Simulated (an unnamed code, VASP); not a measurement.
# TaS2: VASP beside the unnamed code, part 2 of 2

Wanted: the spread between two codes on one cell, functional and k mesh.  The cell comes out of the VASP series on this material, whose earlier steps may have relaxed, scaled or displaced it; both programs get it as it stands.

VASP 6.6.1 and the unnamed code.

So far. Step 2 (unnamed code: single point, PBEsol): The run ends at a pressure of -0.19 GPa, with forces up to 0.038 eV/Å.

## (7) VASP: band structure, PBEsol, spin-orbit coupling

Level of this step: PBEsol, spin-orbit coupling; plane waves and PAW (Ta_pv, S) (VASP).

The same cell, functional, mesh and smearing now go to VASP, with its own data sets and cutoff.

INCAR

```
SYSTEM = TaS2
PREC = Accurate
ENCUT = 400
EDIFF = 1E-06
NELM = 100
ISMEAR = 0
SIGMA = 0.05
LREAL = .FALSE.
ALGO = Normal
GGA = PS
LNONCOLLINEAR = .TRUE.
MAGMOM = 0 0 0 0 0 0 0 0 0 0 0 0 0 0 0 0 0 0
NBANDS = 58
GGA_COMPAT = .FALSE.
LASPH = .TRUE.
LSORBIT = .TRUE.
LMAXMIX = 4
LORBIT = 11
LWAVE = .FALSE.
LCHARG = .FALSE.
KPAR = 4
```

POSCAR

```
TaS2
1.0
    3.2957885858      0.0000000000      0.0000000000
   -1.6478942929      2.8542366408      0.0000000000
    0.0000000000      0.0000000000     12.2546584145
Ta S
2 4
Direct
    0.0000000000      0.0000000000      0.2500000000
    0.0000000000      0.0000000000      0.7500000000
    0.3333333333      0.6666666667      0.1228084195
    0.6666666667      0.3333333333      0.6228084195
    0.3333333333      0.6666666667      0.3771915805
    0.6666666667      0.3333333333      0.8771915805
```

KPOINTS

```
Automatic mesh
0
Gamma
6 6 2
0 0 0
```

KPOINTS_OPT

```
Line mode
16
Line-mode
Reciprocal
  0.00000000   0.00000000   0.00000000 GAMMA
  0.50000000   0.00000000   0.00000000 M

  0.50000000   0.00000000   0.00000000 M
  0.33333333   0.33333333   0.00000000 K

  0.33333333   0.33333333   0.00000000 K
  0.00000000   0.00000000   0.00000000 GAMMA

  0.00000000   0.00000000   0.00000000 GAMMA
  0.00000000   0.00000000   0.50000000 A

  0.00000000   0.00000000   0.50000000 A
  0.50000000   0.00000000   0.50000000 L

  0.50000000   0.00000000   0.50000000 L
  0.33333333   0.33333333   0.50000000 H

  0.33333333   0.33333333   0.50000000 H
  0.00000000   0.00000000   0.50000000 A

  0.50000000   0.00000000   0.50000000 L
  0.50000000   0.00000000   0.00000000 M

  0.33333333   0.33333333   0.00000000 K
  0.33333333   0.33333333   0.50000000 H
```

PAW data sets: Ta_pv and S (PBE family, release 64).

Launch:

```bash
$ mpirun -np 4 vasp_ncl
```

Numbers of over 12 decimals in the logs are rounded to 6 here.

Output:

```text
[banner, memory and clock lines left out]
running    4 mpi-ranks, on    1 nodes
[...]
[... a notice as in an earlier step ...]

 LDA part: xc-table for (Slater+PW92), standard interpolation
 POSCAR, INCAR and KPOINTS ok, starting setup
[...]
entering main loop
       N       E                     dE             d eps       ncg     rms          rms(c)
DAV:   1     0.329896313938E+03    0.32990E+03   -0.20365E+04  1752   0.122E+03
DAV:   2    -0.292564609615E+02   -0.35915E+03   -0.34885E+03  1972   0.333E+02
DAV:   3    -0.527771273734E+02   -0.23521E+02   -0.23171E+02  1964   0.797E+01
DAV:   4    -0.534515233795E+02   -0.67440E+00   -0.67053E+00  2024   0.139E+01
[...]
DAV:  12    -0.506698240677E+02   -0.46936E-05   -0.33655E-04  2068   0.990E-02    0.374E-02
DAV:  13    -0.506698389465E+02   -0.14879E-04   -0.67310E-05  2024   0.504E-02    0.195E-02
DAV:  14    -0.506698381259E+02    0.82060E-06   -0.46227E-06  1932   0.152E-02
   1 F= -.50669838E+02 E0= -.50665667E+02  d E =-.834130E-02  mag=     0.0000    -0.0000    -0.0000
 Start KPOINTS_OPT (optional k-point list driver)
k-point batch [1-14\144]
       N       E                     dE             ncg
DAV:   1     0.449286050938E+03   -0.71191E+04     1744
DAV:   2    -0.481446875486E+04   -0.52638E+04     1940
DAV:   3    -0.519315182405E+04   -0.37868E+03     2024
DAV:   4    -0.520647127821E+04   -0.13319E+02     2040
[...]
DAV:   8    -0.520700112479E+04   -0.22234E-04     1976
DAV:   9    -0.520700112606E+04   -0.12667E-05     1504
DAV:  10    -0.520700112617E+04   -0.10440E-06     1288
[...]
k-point batch [141-144\144]
       N       E                     dE             ncg
DAV:   1     0.159725516403E+05   -0.65735E+04      512
DAV:   2     0.146400102289E+05   -0.13325E+04      568
DAV:   3     0.145644806026E+05   -0.75530E+02      568
DAV:   4     0.145625973586E+05   -0.18832E+01      576
DAV:   5     0.145625530445E+05   -0.44314E-01      568
DAV:   6     0.145625512767E+05   -0.17678E-02      584
DAV:   7     0.145625511986E+05   -0.78097E-04      592
DAV:   8     0.145625511968E+05   -0.17449E-05      544
DAV:   9     0.145625511968E+05   -0.73722E-07      336
```

From OUTCAR (step 7):

```text
  Total        0.0026734      0.0026734      0.1843236      0.0000000      0.0000000      0.0000000
  in kB        0.0371561      0.0371561      2.5617748      0.0000000      0.0000000      0.0000000
  external PRESSURE =       0.8786957 kB  Pullay stress =       0.0000000 kB

 POSITION                                       TOTAL-FORCE (eV/Angst)
 -----------------------------------------------------------------------------------
      0.00000      0.00000      3.06366        -0.000000     -0.000000      0.000000
      0.00000      0.00000      9.19099        -0.000000     -0.000000      0.000000
     -0.00000      1.90282      1.50498        -0.000000     -0.000000     -0.054419
      1.64789      0.95141      7.63230         0.000000     -0.000000     -0.054419
     -0.00000      1.90282      4.62235        -0.000000      0.000000      0.054419
      1.64789      0.95141     10.74968         0.000000     -0.000000      0.054419
 -----------------------------------------------------------------------------------
    total drift:                               -0.000000      0.000000      0.000000

  FREE ENERGIE OF THE ION-ELECTRON SYSTEM (eV)
  ---------------------------------------------------
  free  energy   TOTEN  =       -50.6698381259 eV

  energy  without entropy=      -50.6614968215  energy(sigma->0) =      -50.66566747

 magnetization (x)
# of ion       s       p       d       tot
------------------------------------------
    1        0.000   0.000  -0.000  -0.000
    2        0.000   0.000   0.000   0.000
    3       -0.000   0.000   0.000   0.000
    4        0.000  -0.000   0.000  -0.000
    5        0.000  -0.000   0.000  -0.000
    6       -0.000   0.000   0.000   0.000
--------------------------------------------------
tot         -0.000   0.000  -0.000  -0.000

 magnetization (y)
# of ion       s       p       d       tot
------------------------------------------
    1        0.000  -0.000   0.000   0.000
    2       -0.000   0.000  -0.000  -0.000
    3        0.000   0.000   0.000   0.000
    4       -0.000  -0.000   0.000  -0.000
    5       -0.000   0.000   0.000   0.000
    6        0.000   0.000   0.000   0.000
--------------------------------------------------
tot         -0.000   0.000  -0.000   0.000

 magnetization (z)
# of ion       s       p       d       tot
------------------------------------------
    1        0.000   0.000   0.000   0.000
    2        0.000   0.000   0.000   0.000
    3        0.000   0.000   0.000   0.000
    4        0.000   0.000   0.000   0.000
    5        0.000   0.000   0.000   0.000
    6        0.000   0.000   0.000   0.000
--------------------------------------------------
tot          0.000   0.000   0.000   0.000

[... 1 part as in an earlier step ...]

[... 2 further parts left out ...]
[key lines of the parts left out:]
E-fermi :   4.6015
```

The run ends at a pressure of 0.09 GPa, with forces up to 0.054 eV/Å.

## (8) Differences

What differs besides the data sets and the points named for the pairs above, as far as they apply: spin-orbit coupling enters by fully relativistic files in the unnamed code and inside the spheres in VASP; the data sets hold 50 valence electrons in the unnamed code (fully relativistic PAW (standard-fr) files) and 46 in VASP. Total energies have different zeros and are not compared.

Compared:

| quantity | unnamed code | VASP | difference |
| --- | --- | --- | --- |
| pressure (GPa) | -0.21 | 0.09 | -0.29 |

Forces (eV/Å; atoms numbered as in POSCAR):

| atom | unnamed code x, y, z | VASP x, y, z |
| --- | --- | --- |
| Ta1 | 0.000, 0.000, 0.000 | 0.000, 0.000, 0.000 |
| Ta2 | 0.000, 0.000, 0.000 | 0.000, 0.000, 0.000 |
| S3 | 0.000, 0.000, -0.009 | 0.000, 0.000, -0.054 |
| S4 | 0.000, 0.000, -0.009 | 0.000, 0.000, -0.054 |
| S5 | 0.000, 0.000, 0.009 | 0.000, 0.000, 0.054 |
| S6 | 0.000, 0.000, 0.009 | 0.000, 0.000, 0.054 |

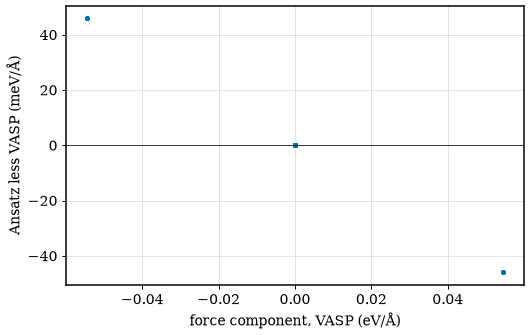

Difference of the force components against their size.

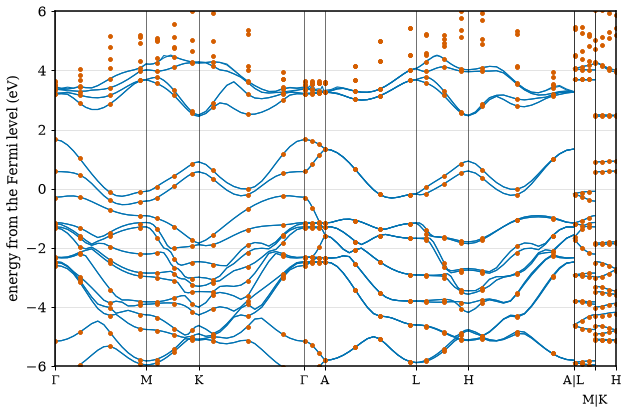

Bands from VASP (lines) and levels from the unnamed code (dots). Dots without a line are higher empty bands that the VASP plot leaves out.

The forces differ by 22 meV/Å r.m.s., which is 84.4 % of the r.m.s. force of 0.03 eV/Å (both taken over all components). Levels from 3 eV below to 2 eV above the Fermi level differ by 14 meV r.m.s. and 34 meV at most; each VASP level is matched to the nearest of the unnamed code, which flatters the figure a little.

## (9) Further runs

The difference is large enough to ask for its cause, so further runs change the set-up of one program at a time, as the table lists.

| run | r.m.s. force difference (meV/Å) |
| --- | --- |
| as above | 22 |
| cores kept as stored, as VASP does, whose cores stay as stored | 20 |
| unnamed code's larger PAW set (cutoff 640 eV) | 22 |
| norm-conserving potentials (cutoff 789 eV) | 21 |

Wall times of the further runs, in the table's order: the unnamed code 8.9 s, the unnamed code 37 s and the unnamed code 26 s, on 4 threads of Intel Xeon Platinum 8559C (Emerald Rapids), shared host.

## (10) What came out

| Item | Value |
| --- | --- |
| difference in pressure (single point, PBEsol) | -0.11 GPa |
| r.m.s. force difference (single point, PBEsol) | 10 meV/Å |
| r.m.s. force difference (band structure, PBEsol, spin-orbit coupling) | 22 meV/Å |

The r.m.s. force difference is 22 meV/Å (band structure, PBEsol, spin-orbit coupling), beyond the 12 meV/Å picked in this series as the mark of a large difference. For single point, PBEsol: no further run halves the difference in pressure; only the unnamed code's side was varied. The all-electron run, which needs no data set, lies 0.10 GPa from VASP and 0.011 GPa from the unnamed code's PAW result, so it sides with the unnamed code. For band structure, PBEsol, spin-orbit coupling: no further run halves the r.m.s. force difference; only the unnamed code's side was varied, and the unnamed code's runs with other potentials lie closer to each other than to VASP, which for this quantity points to VASP's side; this was not tested here. Differences of this kind measure data sets and numerical settings, not the functional's error against experiment.

[Lines on the potential files, build, host, timing and source positions are cut from VASP's logs without a mark.]

[Logs are printed without paths, hosts, clocks, repeated set-up lines and the standing remarks that a program may print on its own settings, such as how far it seeks lower states.]

[Hosts, paths, dates, database ids (printed as entryN), source tags and the programs' standing remarks are cut or masked in the printed files.]
